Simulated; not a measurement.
**Single-point calculation of HBr**

HBr (molecule in a box, 4 atoms in the cell), computed with DFT PBE, scalar-relativistic, plane waves, PAW, no spin polarisation.

The structure derives from an entry of the Crystallography Open Database. It belongs to a series of runs on one base structure; here: the molecular layer at its places in the relaxed adsorbed structure. Figures and captions count atoms from 1; the log counts them from 0 in places.

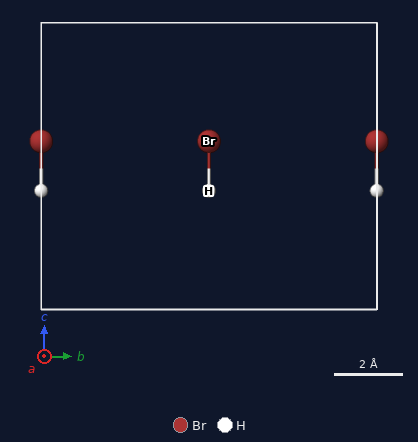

Fig. 1: The structure (ball-and-stick view of the cell of the calculation, with the vacuum cut short, along the a axis). An atom can appear more than once, as a periodic image. Near neighbours in the periodic cell (some may lie outside the picture): Br has 1 H at 1.46 Å; H has 1 Br at 1.46 Å.

## Key numbers

| quantity | value |
| --- | --- |
| outcome | converged |
| electrons treated | 16 |
| free energy | −5598.7999 eV |
| Fermi energy | −4.279 eV |
| gap on the k-point mesh | 5.52 eV |
| largest force (length of the vector) | 0.624 eV/Å |
| hardware | 4 threads of Intel Xeon @ 2.50GHz (Skylake/Cascade Lake), 189 GiB of memory available, shared host |
| wall time | 19 s (CPU time 46 s) |
| peak memory | 1.7 GiB |

## Input
```yaml
crystal:
  lattice:
    - [11.4286055361, 0.0, 0.0]
    - [-5.714302768, 9.8974627241, 0.0]
    - [0.0, 0.0, 24.1947086725]
  atoms:
    - { symbol: Br, position: [0.2506472748, -0.0006472748, 0.685018926] }
    - { symbol: H, position: [0.25074962, -0.00074962, 0.6247332939] }
    - { symbol: Br, position: [0.7506472748, 0.4993527252, 0.685018926] }
    - { symbol: H, position: [0.75074962, 0.49925038, 0.6247332939] }
basis:
  ecutwfc: 420
kpoints:
  mp_grid: { grid: [2, 2, 1] }
hamiltonian:
  xc: pbe
scf:
  occupations: { method: gaussian, width: 0.1 }
output:
  forces: true
  eigenvalues: true
  write_density: true
  volumetric_format: npy
efield:
  axis: 3
  dipole_correction: true
  ramp_width: 0.04
```

Command:
```bash
dft run input.yaml --threads 4 --pin off --max-ram 10240MiB --backend cpu --events-out ev --progress --plain --runs-dir out
```

## The program's output
```
Engine: dft, x86_64-unknown-linux-gnu
Pseudopotentials: kind: paw
Pseudopotential: Br, paw, valence charge 7, recommended cutoff 420 eV (normal), Br.paw
Pseudopotential: H, paw, valence charge 1, recommended cutoff 420 eV (normal), H.paw
Functional definition: PBE
  parameter kappa = 0.804
  parameter beta = 0.06672455060314922
  exchange = pbe_x(kappa = kappa, mu = beta*pi^2/3)
  correlation = pbe_c(beta = beta)
Crystal: 4 atoms, lattice volume = 2736.765 Å³
Basis set: ecut = 420 eV, 53451 PW (Γ), exchange–correlation on 160×160×324 points (8 copies of the dense FFT grid, shifted against one another)
Bands: 12, of which v1, the nominal top of the filled ones, is band 8 counted from 1 (7 counted from 0)
Symmetry: 4 space group operations
Space group: Pm (ITA 6), of the structure as read, at distance tolerance 1.4e-4 Å
k-points: 3 of 4
Non-local potential: Br, projectors of the file, l = 0: 2, l = 1: 2, l = 2: 2
Non-local potential: H, projectors of the file, l = 0: 2, l = 1: 1
PAW form: soft (Blöchl's): semilocal exchange-correlation on the pseudo side does not see the compensation charge
PAW one-centre angular grid: Br, 110 points (default); XC on 64 Gauss nodes
PAW one-centre angular grid: H, 110 points (default); XC on 64 Gauss nodes
Initial density: superposition of atomic densities (neutral atoms: chi_scale 0, normalization atom), corrected by the library's trained network
Initial wavefunctions: pseudopotential atomic-orbital guess
Functional: x = pbe(κ = 0.804, μ = 0.2195149727645171), c = pbe(β = 0.06672455060314922)
SCF iter   1: F=—  HF=-5598.795163 eV  |F-HF|=—  |Δ(HF+E_count)|=         —  Δρ=2.85e-4  dr2=3.95e-3  ethr=1.77e-3  p=-0.242 e·Å  D=-1.60e-2 V/Å  ΔV_dip=0.39 eV  dr2_dipole=3.53e-5  V_vac-E_F(+/−)=4.71/4.32 eV  ⟨swp⟩=9.7  Hψ=371  notcnv=0
efield: sawtooth ramp at fractional position 0.1349 (placed from the atoms, in the widest stretch of the axis that holds none; the zero of the levels goes with the place), width 0.0400; the density the first Hamiltonian is built on has a dipole p = -0.242 e·Å; the dipole correction subtracts the counter field D = -1.60e-2 V/Å, which shifts the + side's vacuum level by +0.39 eV against the − side's; the planar-averaged density in the ramp window peaks in size at 1.7e-7 e/Å³
preconditioner: auto → Resta (q_TF=auto, 1.158 Å⁻¹)  ε∞=1.1  [insulator: Δε(μ)=5.479 eV  Ē_g=7.583 eV  σ=0.100 eV  W_gap=1.00  n_scr=68 (ndim 8)  ℏωp=2.5 eV  f_vac=0.905  D(μ)=0.00/eV (n_scr^D=0)  ε∞_Penn≈1.1  vacuum switching on, ρ_ref=4.2e-3 e/Å³]
SCF iter   2: F=—  HF=-5598.797537 eV  |F-HF|=—  |Δ(HF+E_count)|=   2.37e-3  Δρ=1.17e-4  dr2=3.61e-4  ethr=2.47e-5  p=-0.259 e·Å  D=-1.71e-2 V/Å  ΔV_dip=0.41 eV  dr2_dipole=6.15e-5  V_vac-E_F(+/−)=4.70/4.28 eV  ⟨swp⟩=2.0  Hψ=78  notcnv=0
SCF iter   3: F=—  HF=-5598.798933 eV  |F-HF|=—  |Δ(HF+E_count)|=   1.40e-3  Δρ=5.46e-5  dr2=9.52e-5  ethr=2.25e-6  p=-0.281 e·Å  D=-1.86e-2 V/Å  ΔV_dip=0.45 eV  dr2_dipole=6.38e-6  V_vac-E_F(+/−)=4.70/4.25 eV  ⟨swp⟩=2.0  Hψ=53  notcnv=0
SCF iter   4: F=—  HF=-5598.799928 eV  |F-HF|=—  |Δ(HF+E_count)|=   9.96e-4  Δρ=6.38e-6  dr2=2.04e-6  ethr=5.95e-7  p=-0.296 e·Å  D=-1.96e-2 V/Å  ΔV_dip=0.47 eV  dr2_dipole=1.11e-7  V_vac-E_F(+/−)=4.70/4.23 eV  ⟨swp⟩=3.3  Hψ=93  notcnv=0
iter 5 did not close the SCF: its close was put off for the readings that it lacked (scf_convergence_deferred on its scf_iter line)
SCF iter   5: F=-5598.799927 eV  HF=-5598.799927 eV  |F-HF|=1.66e-7  |Δ(HF+E_count)|=   1.44e-6  Δρ=1.50e-6  dr2=5.69e-8  ethr=1.28e-8  p=-0.297 e·Å  D=-1.97e-2 V/Å  ΔV_dip=0.48 eV  dr2_dipole=2.22e-9  V_vac-E_F(+/−)=4.70/4.23 eV  ⟨swp⟩=2.0  Hψ=64  notcnv=0
SCF iter   6: F=-5598.799927 eV  HF=-5598.799927 eV  |F-HF|=6.42e-8  |Δ(HF+E_count)|=   1.29e-7  Δρ=3.75e-7  dr2=4.55e-9  ethr=3.56e-10  p=-0.297 e·Å  D=-1.97e-2 V/Å  ΔV_dip=0.48 eV  dr2_dipole=8.09e-11  V_vac-E_F(+/−)=4.70/4.23 eV  ⟨swp⟩=13.3  Hψ=291  notcnv=0
SCF 1 converged in 6 iterations: F = -5598.799927 eV  dr2 = 4.55e-9
  greatest PAW one-centre occupation: 0.916 electrons in one spin orbital (limit 2), on the Br atom at site 2 (counted from 0), in its partial waves of l = 0
```

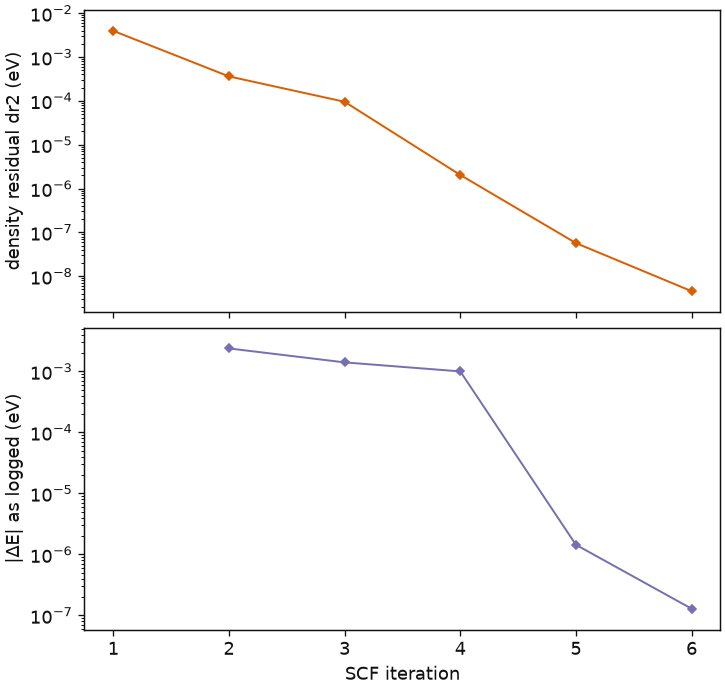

Fig. 2: Convergence of the self-consistent field: density residual dr2 and size of the energy change against the SCF iteration. The residual falls at every step.

```
SCF converged after 6 iterations
Free energy (F): -5598.799927 eV
Harris-Foulkes:  -5598.799927 eV  (|F-HF|=6.42e-8)
Internal energy: -5598.799927 eV  (E = F + TS)
E sigma→0 (E₀):  -5598.799927 eV
Fermi energy:    -4.279114 eV
Dipole field:    D = -0.019666 V/Å  (p = -0.297428 e·Å, saw-weighted, corrected)
Work function:   Φ+ = 4.7015 eV   Φ− = 4.2257 eV
Levels:          The Fermi level and band energies are counted from a zero that moves with the ramp; work functions are not
--- Per-component energies (eV) ---
  E_band       = -179.959329
  E_kinetic    = 288.203541
  E_local      = -1813.477820  (includes V_loc(G=0)·N_el)
  E_nonlocal   = 143.710760
  E_hartree    = 725.787448
  E_xc         = -543.390487
  E_vxc        = -225.527037  (∫ρ·V_xc dr)
  E_paw        = -4494.496560  (= ΣΔE_a)
  E_vpaw       = -24.618885  (= ΣTr[D̂ρ^β])
  E_aug_tail   = -0.002165  (compensation charges beyond the density's cutoff)
  E_efield     = 0.002925  (sawtooth field / dipole correction)
  E_vefield    = 0.177953  (∫n·V_field dr)
  E_ewald      = 94.862431
  E_smearing   = -0.000000  (= −TS)
  E_closure    = -0.000000  (closes the sum)
  Σ components = -5598.799927   (vs F -5598.799927, Δ=0.00e0)
--- Forces (eV/Å), atoms counted from 1 ---
  atom   1  Br     0.00073812    -0.00042615    -0.62416958
  atom   2  H     -0.00073790     0.00042603     0.62414606
  atom   3  Br     0.00073812    -0.00042615    -0.62416958
  atom   4  H     -0.00073790     0.00042603     0.62414606
  max |Σ_I F_I| component: 4.70e-5 eV/Å
--- Band table (eV) ---
  k-point 0: bands = ["-20.1032", "-20.1017", "-10.7082", "-10.7041", "-7.1346", "-7.0988", "-7.0878", "-7.0405", "-1.5189", "-1.2925", "-0.0587", "0.1085"]
  k-point 1: bands = ["-20.1024", "-20.1024", "-10.7062", "-10.7062", "-7.0933", "-7.0933", "-7.0883", "-7.0883", "-1.4025", "-1.4025", "0.2446", "0.2446"]
  k-point 2: bands = ["-20.1032", "-20.1017", "-10.7082", "-10.7041", "-7.1346", "-7.0990", "-7.0876", "-7.0405", "-1.5004", "-1.2970", "0.2221", "0.2296"]
```

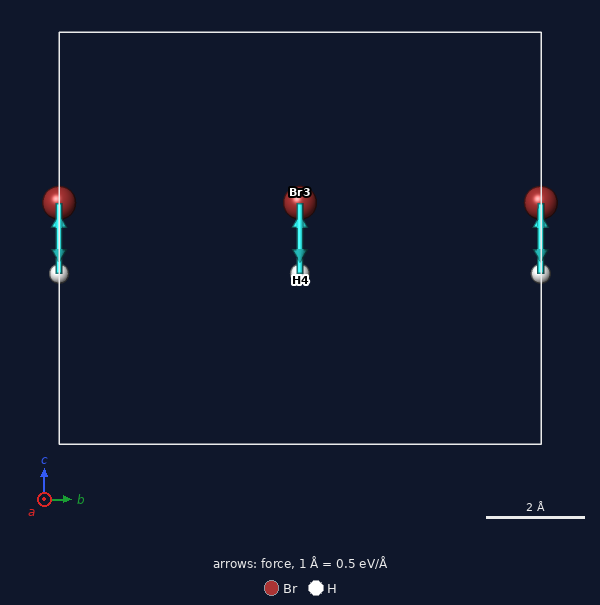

Fig. 3: Forces on the atoms as teal arrows (ball-and-stick view of the cell of the calculation, with the vacuum cut short, along the a axis; atoms are numbered from 1 in the order of the input). The largest act on Br1, Br3 (0.62 eV/Å); H2, H4 (0.62 eV/Å). The geometry is not a stationary point of this energy.

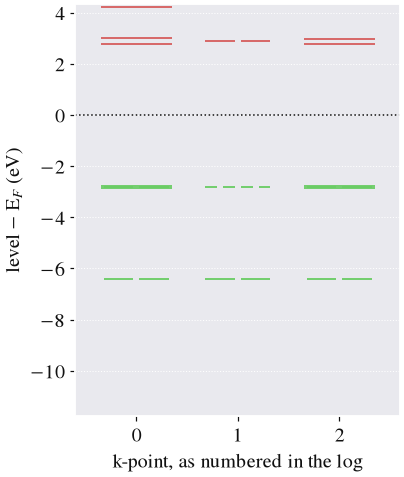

Fig. 4: Kohn–Sham levels near the Fermi level (dotted) at the few k-points that the log prints; levels within 0.02 eV of each other stand side by side. Among these points the highest filled and lowest empty levels are 5.52 eV apart, which is the gap on the mesh.
